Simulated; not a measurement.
Geometry relaxation, with input and output: W

The run: geometry relaxation of W (Fm-3m, 1 atom in the cell). Method and program: DFT, PBEsol, plane waves, PAW, no spin polarisation.

The structure was made by swapping elements on the sites of another compound; it need not be a known phase. Some settings of this run were made unusual or wrong on purpose. Figures and captions count atoms from 1; the log counts them from 0 in places.

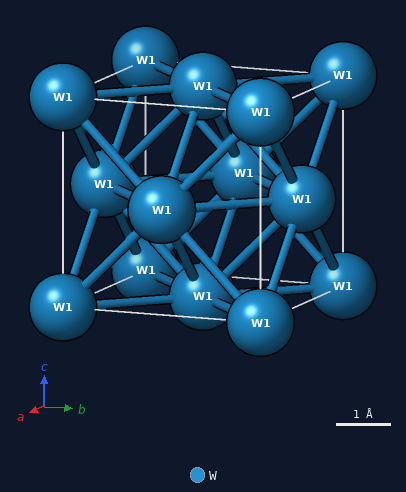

Figure 1. The starting structure (ball-and-stick view of the cell 4 times as large as that of the calculation, set on its symmetry axes, seen slightly off an axis; atoms are numbered from 1 in the order of the input).

**Input file**
```yaml
crystal:
  lattice:
    - [0.0, 1.9871083029, 1.9871083029]
    - [1.9871083029, 0.0, 1.9871083029]
    - [1.9871083029, 1.9871083029, 0.0]
  atoms:
    - { symbol: W, position: [0.0, 0.0, 0.0] }
basis:
  ecutwfc: 420
kpoints:
  mp_grid: { grid: [18, 18, 18] }
hamiltonian:
  xc: pbesol
scf:
  occupations: { method: fixed }
  max_iter: 75
output:
  forces: true
  eigenvalues: true
  stress: true
relax:
  adjacent_minimum: "off"
  f_tol: 0.01
  max_steps: 60
  cell: { stress_tol: 0.1 }
```

Machine: 1 thread of Intel Xeon (Granite Rapids), 128 GiB of memory available, shared host.

Launch command:
```bash
dft run input.yaml --threads 1 --pin off --max-ram 2560MiB --backend cpu --events-out ev --progress --plain --runs-dir out
```

**What the program printed**
```
The last accepted step is kept in [file] (removed where the run ends without a failure and the disk answers)
Engine: dft, x86_64-unknown-linux-gnu
Pseudopotentials: kind: paw
Pseudopotential: W, paw, valence charge 14, recommended cutoff 420 eV (normal), W.paw
Functional definition: PBEsol
  exchange = pbesol_x
  correlation = pbesol_c
Crystal: 1 atoms, lattice volume = 15.693 Å³
Basis set: ecut = 420 eV, 331 PW (Γ), exchange–correlation on 40×40×40 points (8 copies of the dense FFT grid, shifted against one another)
Bands: 11, of which v1, the nominal top of the filled ones, is band 7 counted from 1 (6 counted from 0)
Symmetry: 48 space group operations
Space group: Fm-3m (ITA 225), of the structure as read, at distance tolerance 2.5e-5 Å
k-points: 195 of 5832
Non-local potential: W, projectors of the file, l = 0: 3, l = 1: 2, l = 2: 2, l = 3: 1
PAW form: soft (Blöchl's): semilocal exchange-correlation on the pseudo side does not see the compensation charge
PAW frozen core: W, regenerated for the run's functional, and the local potential with it (the file was generated under x = pbe(κ = 0.804, μ = 0.2195149727645171), c = pbe(β = 0.06672455060314922))
PAW one-centre angular grid: W, 590 points (default); XC on 64 Gauss nodes
Initial density: superposition of atomic densities (neutral atoms: chi_scale 0, normalization atom), corrected by the library's trained network
Initial wavefunctions: pseudopotential atomic-orbital guess
Functional: x = pbesol(κ = 0.804, μ = 0.12345679012345678), c = pbesol(β = 0.046)
SCF iter   1: F=—  HF=-10255.805895 eV  |F-HF|=—  |Δ(HF+E_count)|=         —  Δρ=5.83e-3  dr2=3.53e-3  ethr=1.77e-3  ⟨swp⟩=4.1  Hψ=10620  notcnv=0  defer=376
preconditioner: auto → none  [insulator: Δε(μ)=0.002 eV  Ē_g=9.767 eV  n_scr=0 (ndim 8)  ℏωp=23.0 eV  f_vac=0.000  ε∞_Penn≈6.5]
SCF iter   2: F=—  HF=-10255.804461 eV  |F-HF|=—  |Δ(HF+E_count)|=   1.43e-3  Δρ=2.63e-3  dr2=6.31e-4  ethr=2.52e-5  ⟨swp⟩=2.0  Hψ=4083  notcnv=0  defer=380
SCF iter   3: F=—  HF=-10255.804249 eV  |F-HF|=—  |Δ(HF+E_count)|=   2.13e-4  Δρ=2.41e-4  dr2=7.73e-6  ethr=4.51e-6  ⟨swp⟩=2.2  Hψ=2637  notcnv=0  defer=376
SCF iter   4: F=—  HF=-10255.804243 eV  |F-HF|=—  |Δ(HF+E_count)|=   5.47e-6  Δρ=3.95e-5  dr2=6.94e-8  ethr=5.52e-8  ⟨swp⟩=2.0  Hψ=3100  notcnv=0  defer=34
iter 5 did not close the SCF: its close was put off for the readings that it lacked (scf_convergence_deferred on its scf_iter line)
SCF iter   5: F=-10255.804243 eV  HF=-10255.804243 eV  |F-HF|=1.70e-9  |Δ(HF+E_count)|=   3.10e-8  Δρ=7.67e-6  dr2=2.49e-9  ethr=4.95e-10  ⟨swp⟩=2.2  Hψ=3357  notcnv=0  defer=34
SCF iter   6: F=-10255.804243 eV  HF=-10255.804243 eV  |F-HF|=2.36e-11  |Δ(HF+E_count)|=   6.75e-9  Δρ=8.50e-7  dr2=4.06e-11  ethr=1.78e-11  ⟨swp⟩=4.1  Hψ=8768  notcnv=0
SCF 1 converged in 6 iterations: F = -10255.804243 eV  dr2 = 4.06e-11
  greatest PAW one-centre occupation: 1.000 electrons in one spin orbital (limit 2), on the W atom at site 0 (counted from 0), in its partial waves of l = 0
relax step   1: F+E_penalty+E_count = -10255.80424332 eV  Δ(F+E_penalty+E_count) = +0.000e0 eV  max|allowed force component| = 0.000e0 eV/Å  Δτ_max = 0.0000 Å  P = +13.197 GPa  Ω = 15.693 Å³  (6 SCF iters, dr2 threshold 1.00e-7 eV, accepted)
Crystal: 1 atoms, lattice volume = 18.101 Å³
Basis set: ecut = 420 eV, 339 PW (Γ), exchange–correlation on 40×40×40 points (8 copies of the dense FFT grid, shifted against one another)
Initial density: handed on by an earlier stage of this run
Initial wavefunctions: those handed on with the density
iter 1 solved again at ethr=2.62e-5 eV; its pass at ethr=3.10e-3 eV (dr2=3.67e-3 eV) is discarded
SCF iter   1: F=—  HF=-10255.673144 eV  |F-HF|=—  |Δ(HF+E_count)|=         —  Δρ=6.35e-3  dr2=3.65e-3  ethr=2.62e-5  ⟨swp⟩=1.0  Hψ=15494  notcnv=0  defer=354
preconditioner: auto → none  [insulator: Δε(μ)=0.008 eV  Ē_g=8.327 eV  n_scr=8 (ndim 8)  ℏωp=21.4 eV  f_vac=0.000  ε∞_Penn≈7.6]
SCF iter   2: F=—  HF=-10255.673093 eV  |F-HF|=—  |Δ(HF+E_count)|=   5.17e-5  Δρ=3.08e-3  dr2=8.05e-4  ethr=2.61e-5  ⟨swp⟩=1.1  Hψ=2156  notcnv=0  defer=314
SCF iter   3: F=—  HF=-10255.673177 eV  |F-HF|=—  |Δ(HF+E_count)|=   8.41e-5  Δρ=4.80e-4  dr2=4.25e-5  ethr=5.75e-6  ⟨swp⟩=2.0  Hψ=2510  notcnv=0  defer=268
SCF iter   4: F=—  HF=-10255.673165 eV  |F-HF|=—  |Δ(HF+E_count)|=   1.12e-5  Δρ=9.41e-5  dr2=5.59e-7  ethr=3.03e-7  ⟨swp⟩=2.1  Hψ=3183  notcnv=0  defer=1
SCF iter   5: F=-10255.673166 eV  HF=-10255.673166 eV  |F-HF|=6.43e-9  |Δ(HF+E_count)|=   1.90e-7  Δρ=1.08e-5  dr2=1.43e-8  ethr=7.14e-10  ⟨swp⟩=6.1  Hψ=10661  notcnv=0
SCF 2 converged in 5 iterations: F = -10255.673166 eV  dr2 = 1.43e-8
relax step   2: F+E_penalty+E_count = -10255.67316562 eV  Δ(F+E_penalty+E_count) = +1.311e-1 eV  max|allowed force component| = 0.000e0 eV/Å  Δτ_max = 0.0000 Å  P = -25.560 GPa  Ω = 18.101 Å³  energy of the carried Pulay correction = -8.508e-4 eV  (5 SCF iters, dr2 threshold 1.00e-7 eV, rejected (line search))
Crystal: 1 atoms, lattice volume = 16.437 Å³
iter 1 solved again at ethr=9.75e-6 eV; its pass at ethr=3.10e-3 eV (dr2=1.37e-3 eV) is discarded
SCF iter   1: F=—  HF=-10255.828130 eV  |F-HF|=—  |Δ(HF+E_count)|=         —  Δρ=4.23e-3  dr2=1.37e-3  ethr=9.75e-6  ⟨swp⟩=1.8  Hψ=14859  notcnv=0  defer=374
preconditioner: auto → none  [insulator: Δε(μ)=0.019 eV  Ē_g=9.281 eV  n_scr=0 (ndim 8)  ℏωp=22.4 eV  f_vac=0.000  ε∞_Penn≈6.8]
SCF iter   2: F=—  HF=-10255.828102 eV  |F-HF|=—  |Δ(HF+E_count)|=   2.85e-5  Δρ=2.02e-3  dr2=2.93e-4  ethr=9.75e-6  ⟨swp⟩=1.0  Hψ=2151  notcnv=0  defer=274
SCF iter   3: F=—  HF=-10255.828125 eV  |F-HF|=—  |Δ(HF+E_count)|=   2.30e-5  Δρ=1.31e-4  dr2=1.48e-6  ethr=2.10e-6  ⟨swp⟩=1.0  Hψ=2159  notcnv=0  defer=12
SCF iter   4: F=—  HF=-10255.828124 eV  |F-HF|=—  |Δ(HF+E_count)|=   6.93e-7  Δρ=3.41e-5  dr2=3.38e-8  ethr=1.06e-8  ⟨swp⟩=2.1  Hψ=3342  notcnv=0
SCF iter   5: F=—  HF=-10255.828124 eV  |F-HF|=—  |Δ(HF+E_count)|=   3.56e-8  Δρ=3.39e-6  dr2=7.32e-10  ethr=2.41e-10  ⟨swp⟩=1.0  Hψ=2150  notcnv=0
SCF iter   6: F=-10255.828124 eV  HF=-10255.828124 eV  |F-HF|=3.64e-12  |Δ(HF+E_count)|=   2.38e-8  Δρ=2.36e-7  dr2=6.97e-12  ethr=1.00e-12  ⟨swp⟩=6.7  Hψ=10553  notcnv=0
SCF 3 converged in 6 iterations: F = -10255.828124 eV  dr2 = 6.97e-12
relax step   3: F+E_penalty+E_count = -10255.82812411 eV  Δ(F+E_penalty+E_count) = -2.388e-2 eV  max|allowed force component| = 0.000e0 eV/Å  Δτ_max = 0.0000 Å  P = -2.198 GPa  Ω = 16.437 Å³  energy of the carried Pulay correction = -2.766e-4 eV  (6 SCF iters, accepted)
Crystal: 1 atoms, lattice volume = 16.327 Å³
iter 1 solved again at ethr=9.45e-8 eV; its pass at ethr=3.10e-3 eV (dr2=1.32e-5 eV) is discarded
SCF iter   1: F=—  HF=-10255.828975 eV  |F-HF|=—  |Δ(HF+E_count)|=         —  Δρ=3.23e-4  dr2=7.89e-6  ethr=9.45e-8  ⟨swp⟩=2.0  Hψ=13109  notcnv=0  defer=306
preconditioner: auto → none  [insulator: Δε(μ)=0.003 eV  Ē_g=9.348 eV  n_scr=0 (ndim 8)  ℏωp=22.5 eV  f_vac=0.000  ε∞_Penn≈6.8]
SCF iter   2: F=—  HF=-10255.828974 eV  |F-HF|=—  |Δ(HF+E_count)|=   7.44e-7  Δρ=1.53e-4  dr2=1.64e-6  ethr=5.63e-8  ⟨swp⟩=1.0  Hψ=2145  notcnv=0  defer=305
SCF iter   3: F=-10255.828974 eV  HF=-10255.828974 eV  |F-HF|=1.19e-8  |Δ(HF+E_count)|=   1.57e-7  Δρ=1.40e-5  dr2=2.03e-8  ethr=7.14e-10  ⟨swp⟩=5.9  Hψ=11319  notcnv=0
SCF 4 converged in 3 iterations: F = -10255.828974 eV  dr2 = 2.03e-8
relax step   4: F+E_penalty+E_count = -10255.82897414 eV  Δ(F+E_penalty+E_count) = -8.500e-4 eV  max|allowed force component| = 0.000e0 eV/Å  Δτ_max = 0.0000 Å  P = -0.137 GPa  Ω = 16.327 Å³  energy of the carried Pulay correction = -2.363e-4 eV  (3 SCF iters, dr2 threshold 1.00e-7 eV, accepted)
Crystal: 1 atoms, lattice volume = 16.319 Å³
iter 1 solved again at ethr=9.47e-10 eV; its pass at ethr=3.10e-3 eV (dr2=1.33e-7 eV) is discarded
SCF iter   1: F=—  HF=-10255.828981 eV  |F-HF|=—  |Δ(HF+E_count)|=         —  Δρ=3.30e-5  dr2=8.36e-8  ethr=9.47e-10  ⟨swp⟩=2.1  Hψ=12931  notcnv=0
preconditioner: auto → none  [insulator: Δε(μ)=0.002 eV  Ē_g=9.353 eV  n_scr=0 (ndim 8)  ℏωp=22.5 eV  f_vac=0.000  ε∞_Penn≈6.8]
SCF iter   2: F=-10255.828980 eV  HF=-10255.828980 eV  |F-HF|=2.75e-9  |Δ(HF+E_count)|=   6.57e-7  Δρ=1.46e-5  dr2=1.33e-8  ethr=1.00e-12  ⟨swp⟩=4.8  Hψ=16980  notcnv=0
SCF 5 converged in 2 iterations: F = -10255.828980 eV  dr2 = 1.33e-8
relax step   5: F+E_penalty+E_count = -10255.82897985 eV  Δ(F+E_penalty+E_count) = -5.715e-6 eV  max|allowed force component| = 0.000e0 eV/Å  Δτ_max = 0.0000 Å  P = +0.002 GPa  Ω = 16.319 Å³  energy of the carried Pulay correction = -2.337e-4 eV  (2 SCF iters, dr2 threshold 4.68e-8 eV, accepted)
Initial wavefunctions: pseudopotential atomic-orbital guess (no wavefunctions were taken with the density)
iter 1 solved again at ethr=2.20e-8 eV; its pass at ethr=3.10e-3 eV (dr2=3.07e-6 eV) is discarded
SCF iter   1: F=—  HF=-10255.829211 eV  |F-HF|=—  |Δ(HF+E_count)|=         —  Δρ=2.84e-4  dr2=4.60e-7  ethr=2.20e-8  ⟨swp⟩=3.1  Hψ=16579  notcnv=1  defer=374
preconditioner: auto → none  [insulator: Δε(μ)=0.003 eV  Ē_g=9.353 eV  n_scr=0 (ndim 8)  ℏωp=22.5 eV  f_vac=0.000  ε∞_Penn≈6.8]
SCF iter   2: F=—  HF=-10255.829212 eV  |F-HF|=—  |Δ(HF+E_count)|=   8.94e-7  Δρ=1.42e-4  dr2=1.10e-7  ethr=3.29e-9  ⟨swp⟩=1.0  Hψ=2146  notcnv=0  defer=265
SCF iter   3: F=—  HF=-10255.829212 eV  |F-HF|=—  |Δ(HF+E_count)|=   2.59e-7  Δρ=2.80e-6  dr2=3.60e-10  ethr=7.89e-10  ⟨swp⟩=1.0  Hψ=2145  notcnv=0  defer=265
SCF iter   4: F=-10255.829212 eV  HF=-10255.829212 eV  |F-HF|=1.27e-11  |Δ(HF+E_count)|=   8.21e-9  Δρ=4.97e-7  dr2=1.29e-11  ethr=1.00e-12  ⟨swp⟩=7.9  Hψ=10695  notcnv=0
WARN: a fill by count may have filled part of one level: at k-index 4 the highest filled band, 21.124191 eV, and the lowest empty band, 21.124191 eV, stand 3.553e-15 eV apart, within the solve's uncertainty, 6.325e-6 eV. If they are one level, whatever splits it, however little, can move the result. A smearing (`scf.occupations.method` with a `width`) well over the split that the run's distortions make, where the deck can take one, can fill the level evenly. On an open shell (a free atom, a radical) an even fill, a smearing's or one that the run's symmetry operations hold, can lie tenths of an eV above a state that splits the level, and an energy difference taken against it is then off by as much. To look for that state on an open shell, re-run with `crystal.symmetry.detect: false`, without `crystal.symmetry.time_reversal: true` (on a non-collinear deck from a starting moment too), where the deck allows it, and compare the energies; that run can end on one of several states, or fail to converge. If the gap is true, a tighter SCF threshold (`scf.convergence.dr2_threshold`, or `saddle.dr2_threshold`, `phonons.dr2_threshold` by `fd` or `hamiltonian.hubbard.lr.dr2_threshold` where that key governs the SCF) lowers that uncertainty; where it stays it is the eigensolver's: a larger `scf.n_extra_bands` or, on support functions, `scf.eigensolver.kind: davidson` lowers it. See `scf.occupations.method`, Limitations, in the input reference
SCF 6 converged in 4 iterations: F = -10255.829212 eV  dr2 = 1.29e-11
relax step   6: F+E_penalty+E_count = -10255.82921209 eV  Δ(F+E_penalty+E_count) = -2.322e-4 eV  max|allowed force component| = 0.000e0 eV/Å  Δτ_max = 0.0000 Å  P = +0.001 GPa  Ω = 16.319 Å³  stress off target by 8.42e-4 GPa  SCF on the basis re-selected at this cell (its energy is not comparable with the rows above)  (4 SCF iters)
```

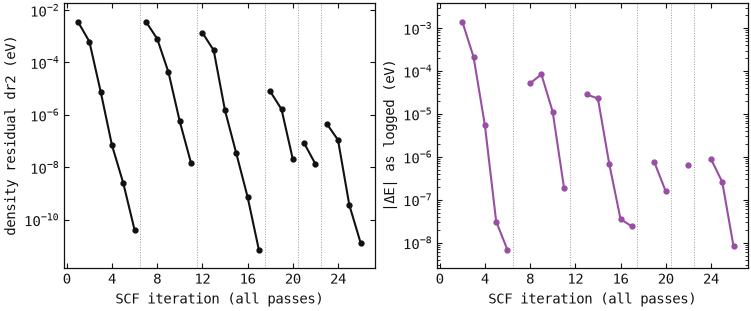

Figure 2. Convergence of the self-consistent field: density residual dr2 and size of the energy change against the SCF iteration. The dotted lines part the SCF passes of the relaxation: geometry steps, rejected trials and re-solves on a re-selected basis. The 6 passes take 2 to 6 iterations each, 26 in all.

```
basis re-selected at this cell: Δ(F+E_penalty+E_count) = -2.322e-4 eV, ΔP = -0.002 GPa vs the last step (what re-selecting the basis moved, of the pressure what is left beyond the Pulay correction that the steps carried, after the strain that the cell walked since its last selection, with what the two solves' SCF thresholds leave and, on support functions, any second-order correction that the steps lacked; it is no measure of the basis error at this ecutwfc). This SCF's stress stands 8.42e-4 GPa from its target on what of the cell is left free (relax.cell.stress_tol is 1.00e-1 GPa) and its largest allowed force component is 0.00e0 eV/Å (relax.f_tol is 1.00e-2 eV/Å): within both
SCF converged after 4 iterations
Free energy (F): -10255.829212 eV
Harris-Foulkes:  -10255.829212 eV  (|F-HF|=1.27e-11)
Internal energy: -10255.829212 eV  (E = F + TS)
E sigma→0 (E₀):  -10255.829212 eV
Fermi energy:    24.368003 eV
--- Per-component energies (eV) ---
  E_band       = -92.669681
  E_kinetic    = 449.307580
  E_local      = -621.477571  (includes V_loc(G=0)·N_el)
  E_nonlocal   = 2.885701
  E_hartree    = 220.761016
  E_xc         = -264.746809
  E_vxc        = -238.004097  (∫ρ·V_xc dr)
  E_paw        = -8435.902736  (= ΣΔE_a)
  E_vpaw       = -126.903187  (= ΣTr[D̂ρ^β])
  E_aug_tail   = -0.000058  (compensation charges beyond the density's cutoff)
  E_ewald      = -1606.878127
  E_core_change = 0.221792  (= ΣΔE_core)
  E_smearing   = -0.000000  (= −TS)
  E_closure    = 0.000000  (closes the sum)
  Σ components = -10255.829212   (vs F -10255.829212, Δ=0.00e0)
--- Forces (eV/Å), atoms counted from 1 ---
  atom   1  W     -0.00000000    -0.00000000    -0.00000000
  max |Σ_I F_I| component: 7.40e-32 eV/Å
--- Stress (GPa, compression-positive) ---
        0.000842      -0.000000      -0.000000
       -0.000000       0.000842      -0.000000
       -0.000000      -0.000000       0.000842
  P = ⅓ Tr σ = 0.0008 GPa (0.008 kbar)
--- Band table (eV; the first three rows and the last of 195) ---
  k-point 0: bands = ["-52.3836", "-16.0287", "-16.0287", "-16.0287", "12.2300", "20.6476", "20.6476", "20.6476", "23.7705", "23.7705", "34.1057"]
  k-point 1: bands = ["-52.3803", "-16.0665", "-16.0335", "-16.0335", "12.3672", "20.5424", "20.7124", "20.7124", "23.7109", "23.7109", "34.3789"]
  k-point 2: bands = ["-52.3709", "-16.1744", "-16.0473", "-16.0473", "12.7637", "20.2709", "20.8813", "20.8813", "23.5770", "23.5770", "35.1118"]
  k-point 194: bands = ["-52.2376", "-16.8555", "-16.7386", "-16.4692", "17.3765", "18.7128", "19.7729", "22.6220", "27.0463", "31.4765", "31.5826"]
--- Relaxed structure (5 steps of the walk, 4 accepted, 1 SCFs on fresh bases) ---
  F+E_penalty+E_count = -10255.82921209 eV   max|allowed force component| = 0.000e0 eV/Å   (the final SCF, on the basis selected at the relaxed cell)
  cell:  # Å, volume = 16.3194 Å³
    - [2.8263389585267532e-34, 2.013219906874228, 2.013219906874228]
    - [2.013219906874228, 5.57308475798151e-36, 2.013219906874228]
    - [2.013219906874228, 2.013219906874228, 4.235528002344459e-34]
  atoms:
    - { symbol: W, position: [0.0, 0.0, 0.0] }
```

**Trajectory as extended XYZ (Å, eV, eV/Å), 6 frames, from step=1 to step=6**
```
1
Lattice="0.0000 1.9871 1.9871 1.9871 0.0000 1.9871 1.9871 1.9871 0.0000" Properties=species:S:1:pos:R:3:forces:R:3 step=1 energy=-10255.80424 pressure_GPa=13.20
W     0.0000    0.0000    0.0000    0.0000   0.0000   0.0000
1
Lattice="0.0000 2.0840 2.0840 2.0840 0.0000 2.0840 2.0840 2.0840 0.0000" Properties=species:S:1:pos:R:3:forces:R:3 step=2 energy=-10255.67317 pressure_GPa=-25.56 accepted=F
W     0.0000    0.0000    0.0000    0.0000   0.0000   0.0000
1
Lattice="0.0000 2.0181 2.0181 2.0181 0.0000 2.0181 2.0181 2.0181 0.0000" Properties=species:S:1:pos:R:3:forces:R:3 step=3 energy=-10255.82812 pressure_GPa=-2.20
W     0.0000    0.0000    0.0000    0.0000   0.0000   0.0000
1
Lattice="0.0000 2.0135 2.0135 2.0135 0.0000 2.0135 2.0135 2.0135 0.0000" Properties=species:S:1:pos:R:3:forces:R:3 step=4 energy=-10255.82897 pressure_GPa=-0.14
W     0.0000    0.0000    0.0000    0.0000   0.0000   0.0000
1
Lattice="0.0000 2.0132 2.0132 2.0132 0.0000 2.0132 2.0132 2.0132 0.0000" Properties=species:S:1:pos:R:3:forces:R:3 step=5 energy=-10255.82898 pressure_GPa=0.00
W     0.0000    0.0000    0.0000    0.0000   0.0000   0.0000
1
Lattice="0.0000 2.0132 2.0132 2.0132 0.0000 2.0132 2.0132 2.0132 0.0000" Properties=species:S:1:pos:R:3:forces:R:3 step=6 energy=-10255.82921 pressure_GPa=0.00
W     0.0000    0.0000    0.0000    0.0000   0.0000   0.0000
```

**Outcome**

| quantity | value |
| --- | --- |
| outcome | converged |
| space group (tolerance 0.01 Å) | Fm-3m (225) |
| electrons treated | 14 |
| free energy | −10255.8292 eV |
| Fermi energy | 24.368 eV |
| gap on the k-point mesh | none (metallic) |
| pressure | 0.00 GPa |
| final volume | 16.32 Å³ |
| largest force (length of the vector) at the end | under 0.001 eV/Å |
| final cell | a = 2.847 Å, b = 2.847 Å, c = 2.847 Å, α = 60.00°, β = 60.00°, γ = 60.00° |
| wall time | 6.4 s |
| peak memory | 0.34 GiB |

**What went wrong**

A setting was made wrong on purpose: fixed occupations whatever the gap (`scf.occupations`). Fixed occupations are valid only where a gap stays open. The run converged all the same; its numbers are those of the faulty input and shouldn't be used. Notes on the run: filled and empty bands overlap.
